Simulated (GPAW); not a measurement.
# Electron bands of TiO₂

Anatase (TiO₂) (space group I4₁/amd, No. 141), a = 3.784 Å and c = 9.515 Å. These bands were calculated in GPAW with the LDA functional (a plane-wave cutoff of 600 eV). Dots are the computed points. Zero is the top of the valence band.

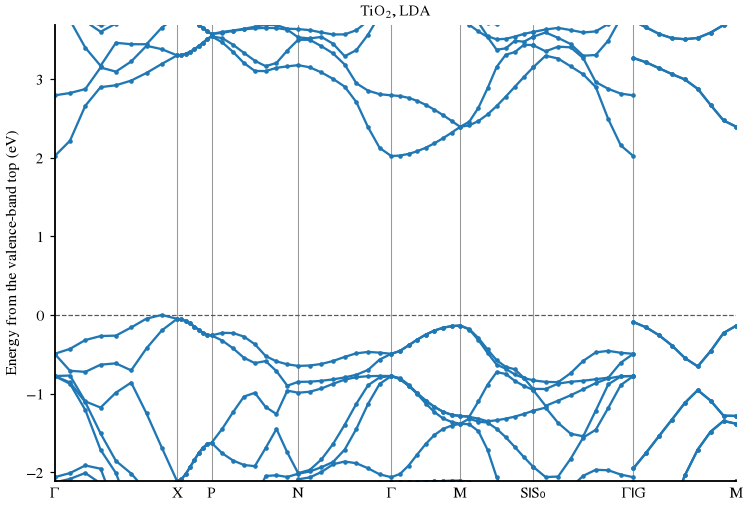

**Where on the path is the highest filled state?** Between X and Γ (about 13 % of the way from X).

**Where is the bottom of the conduction band?** At Γ.

**Is the gap on this path direct, and how large is it?** Indirect, 2.02 eV; the smallest vertical gap is 2.38 eV.

Gaps from LDA tend to fall short of measured ones, often by a third or more.

Wall times in the study that this comes from, which may hold more runs than are used here (GPAW, LDA, TiO2, 6 atoms, cutoff 600 eV), all on 8 MPI ranks of Arm Neoverse V2, shared host:

| run | k-mesh | wall time |
| --- | --- | --- |
| SCF | 8×8×8 | 19 s |
| bands | – | 15 s |

Each time is that of one step. Some steps read the files of earlier runs, which need not all be listed here.
